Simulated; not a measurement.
# AlN (F-43m): B_N, q = −2, part 2 of 2

Aim: the structure, spin and electronic states of B_N in AlN (F-43m) with charge −2. The model is a cell of 54 host atoms with 1 N taken out and 1 B put in.

Plane-wave PAW DFT, r2SCAN; relaxation and single points of a defect supercell at fixed charge in a uniform background.

So far: Starting point; Geometry, r2SCAN.

## Step 3: Single point

Level of this step: plane-wave PAW DFT, r2SCAN; single point of a charged defect supercell on the structure relaxed with r2SCAN; PAW set soft_1.

Defect states can disperse in a cell of this size, so the energy is taken again at a 2×2×2 shifted mesh, on the relaxed structure. This run also reports how far each state near the gap is spread.

The sampling is now a 2×2×2 shifted mesh.

File qm2.point/input.yaml:

```yaml
crystal:
  checkpoint: "../qm2.relax.run"
  host: checkpoint
total_charge: -2
basis:
  ecutwfc: 500
  xc_grid: 2
hamiltonian:
  xc: r2scan
  pseudopotentials: { kind: paw, paw: { folder: soft_1 } }
kpoints:
  mp_grid: { grid: [2, 2, 2], shift: [0.5, 0.5, 0.5] }
scf:
  occupations: { method: fermi_dirac, width: 0.01 }
  max_iter: 80
output:
  forces: true
  eigenvalues: true
  charged_corrections:
    epsilon: 4.64
    static_epsilon: 8.51
    defect_position: [0.416667, 0.416667, 0.416667]
  eigenstates: { localisation: true }
  populations: true
checkpoint:
  read: "../qm2.relax.run"
  write: "../qm2.point.run"
  compress: false
  write_wavefunctions: false
  write_every: 100000
```

Run with:

```sh
> dft run input.yaml --threads 4 --pin off --max-ram 7536MiB --backend cpu --events-out ev --progress --plain --runs-dir out
```

Numbers of over 12 decimals in the logs are rounded to 6 here.

The program printed:

```text
[...]
crystal.checkpoint: the structure is that of <dir>, a `relax` run, at its step 6: its result, under r2scan at a charge of -2 e; 54 atoms read, 0 with a starting moment; crystal.structure_sha256 for this input is
[...]
Crystal: 54 atoms, lattice volume = 563.102 Å³
Basis set: ecut = 500 eV, 14331 PW (Γ), exchange–correlation on 144×144×144 points (8 copies of the dense FFT grid, shifted against one another)
Bands: 162, of which v1, the nominal top of the filled ones, is band 108 counted from 1 (107 counted from 0)
Symmetry: 1 space group operations
[...]
k-points: 4 of 8 (time reversal used)
[...]
Stability of the state it starts from, as read at its close in the unpolarized treatment: not read negative (Ritz values of 1 − χ₀K, real part plus size of imaginary part, from 0.96 to 1.7, by its mixing steps under no symmetry)
[...]
SCF iter   7: F=-24813.696941 eV  HF=-24813.696941 eV  |F-HF|=3.79e-9  |Δ(HF+E_count)|=   1.34e-7  Δρ=2.62e-6  dr2=2.47e-8  dr2_τ=2.68e-9  ethr=4.63e-11  ⟨swp⟩=13.8  Hψ=4128  notcnv=0
SCF 1 converged in 7 iterations: F = -24813.696941 eV  dr2 = 2.47e-8
[...]
SCF converged after 7 iterations
Free energy (F): -24813.696941 eV
[...]
Internal energy: -24813.696941 eV  (E = F + TS)
E sigma→0 (E₀):  -24813.696941 eV
Fermi energy:    10.113742 eV
[...]
--- Forces (eV/Å), atoms counted from 1 ---
  atom   1  Al     0.04464332     0.04275421     0.04164575
  atom   2  N     -0.02860206    -0.02420516    -0.03104432
  [... 21 atoms left out ...]
  atom  24  N     -0.08194592    -0.08308530    -0.00515148
  [... 2 atoms left out ...]
  atom  27  Al    -0.00375114    -0.00298721    -0.00465044
  atom  28  B     -0.05580303    -0.06001233    -0.05883543
  atom  29  Al     0.07021906     0.06975344     0.02673805
  atom  30  N     -0.03702999    -0.03214735    -0.03261815
  [... 2 atoms left out ...]
  atom  33  Al     0.07465923     0.03037101     0.07303274
  atom  34  N     -0.03891630    -0.03294290    -0.03983031
  [... 5 atoms left out ...]
  atom  40  N     -0.00591826    -0.08418310    -0.08002214
  [... 4 atoms left out ...]
  atom  45  Al     0.02409658     0.06870363     0.07203287
  atom  46  N     -0.03506357    -0.03191547    -0.03645814
  [... 8 atoms left out ...]
  max |Σ_I F_I| component: 7.51e-3 eV/Å
--- Charged-cell corrections in eV (Makov–Payne, q = -2.000 e, ε = 4.640 of the electrons, 8.510 with the ions) ---
[...]
E_corr1          = +2.170906  (monopole, q²α_M/2εL)
  F Makov-Payne    = n/a  (the rows are of the electrons' constant alone; dft place-levels tells what screens the charge)
[...]
--- Band table (eV) ---
[...]
[... further k-points left out ...]
--- Löwdin populations: 54 sites ---
  site symbol       q [e]
     0     Al      1.9065
     1      N      6.0668
  [... 21 atoms left out ...]
    23      N      6.0693
  [... 2 atoms left out ...]
    26     Al      2.0459
    27      B      4.4980
    28     Al      2.0447
    29      N      6.0690
  [... 2 atoms left out ...]
    32     Al      2.0447
    33      N      6.0689
  [... 5 atoms left out ...]
    39      N      6.0693
  [... 4 atoms left out ...]
    44     Al      2.0448
    45      N      6.0690
  [... 8 atoms left out ...]
  spilling = 0.008228 (of n_electrons = 216.000000)
```

Run time: 49 s. Hardware: 4 threads of Arm Neoverse V1, shared host; peak memory 2.5 GiB.

Under r2SCAN at a 2×2×2 shifted mesh the largest force component on this structure is 0.09 eV/Å.

From eigenstates.tsv, first k-point; energies on the run's zero. The participation number counts the atoms that a state is spread over, of 54; bands count from 0.

```tsv
spin	band	energy (eV)	occupation	participation	largest share on	share
both	102	6.348	2.00	19.8	N54	0.12
both	103	6.478	2.00	25.1	N36	0.07
both	104	6.478	2.00	25.1	N48	0.07
both	105	9.030	2.00	5.1	B28	0.40
both	106	9.255	2.00	5.0	B28	0.41
both	107	9.256	2.00	5.0	B28	0.41
both	108	11.688	0.00	49.2	Al53	0.03
both	109	11.725	0.00	50.0	Al41	0.03
both	110	11.725	0.00	50.0	Al49	0.03
both	111	12.145	0.00	48.0	Al1	0.03
both	112	12.517	0.00	43.4	Al5	0.04
```

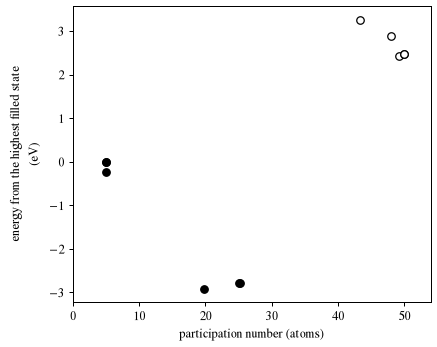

States next to the filling edge at the first k-point: energy against spread. Filled marks are occupied, open marks empty.

Under r2SCAN at the first k-point of a 2×2×2 shifted mesh, the highest filled state is spread over 5 of 54 atoms, and the lowest empty one, 2.43 eV above it, is spread over 49 of 54 atoms.

Löwdin populations of the atoms near the centre, and their excess over far atoms of the same element, which can also hold differences between inequivalent host sites (the log counts sites from 0):

```tsv
atom	distance from the centre (Å)	electrons	excess
B28	0.00	4.498	-
Al45	1.90	2.045	0.135
Al29	1.91	2.045	0.135
Al27	1.91	2.046	0.136
Al33	1.91	2.045	0.135
N46	3.14	6.069	0.007
N30	3.14	6.069	0.007
N40	3.14	6.069	0.007
```

From the caveats of place-levels on the r2SCAN run of this state at a 2×2×2 shifted mesh, each cut to its opening words:

- charge −2: it parts from the run that its charge is read beside by 2 carriers, of which the mean alone is read, by its potential at epsilon 4.64, taken for that of held [...]
- charge −2: its alignment with the host at atomic sites is doubtful: the mean over the far sites moves by +0.3349 eV from their farther parts to their nearer, more than [...]

## Step 4: Outcome

| Quantity | Value |
| --- | --- |
| charge | −2 |
| total moment | none, the run has no spin polarisation |
| energy gained in the first finished relaxation of this state as set up | 2.03 eV, from the randomly displaced start |
| largest displacement from the ideal sites | 0.06 Å |
| neighbours of B28 | Al 1.91, Al 1.91, Al 1.91, Al 1.91, N 3.14, N 3.14, N 3.14, N 3.15, N 3.15, N 3.15, N 3.15, N 3.15, N 3.15, N 3.15 Å |
| correction by place-levels, image charge and alignment (r2SCAN) | 1.12 eV |
| move of B28 off its site | 0.01 Å |
| highest filled state at the first k-point | spread over 5 of 54 atoms |
| lowest empty state at the first k-point | 2.43 eV above it, spread over 49 of 54 atoms |

At charge −2 the cell relaxes by 2.03 eV from its start (a figure that depends in part on that start) in its first finished relaxation; after the last one (r2SCAN) atoms stand up to 0.06 Å from the ideal sites; at the first k-point the highest filled state is spread over 5 of 54 atoms and the lowest empty one lies 2.43 eV above it. place-levels (r2SCAN) holds charge −2 at 0 μB, and puts (−1/−2) at 3.52 eV above the valence top, with a gap of 3.92 eV. The energy fell by 2.031 eV from the randomly displaced start; against the sites as typed, N24 ends farthest off, by 0.06 Å, once the mean shift is taken out. Against a neutral run at the same places, place-levels reads the difference in charge as narrow (1.00 Å where it is widest against the cell, wide from 1.31 Å); the carrier so read can be that of either run. Keep in mind: r2SCAN makes the gap too small and tends to spread out bound carriers.

[Logs are printed without paths, hosts, clocks, repeated set-up lines and the standing remarks that a program may print on its own settings, such as how far it seeks lower states.]

[Hosts, paths, dates, database ids (printed as entryN), source tags and the programs' standing remarks are cut or masked in the printed files.]

[A defect's name tells the site on which it was built; relaxed atoms can leave that site.]

[For some hosts the program warned that the k-mesh of the response run may be too coarse for force constants and the static dielectric constant; such warnings are not shown here.]
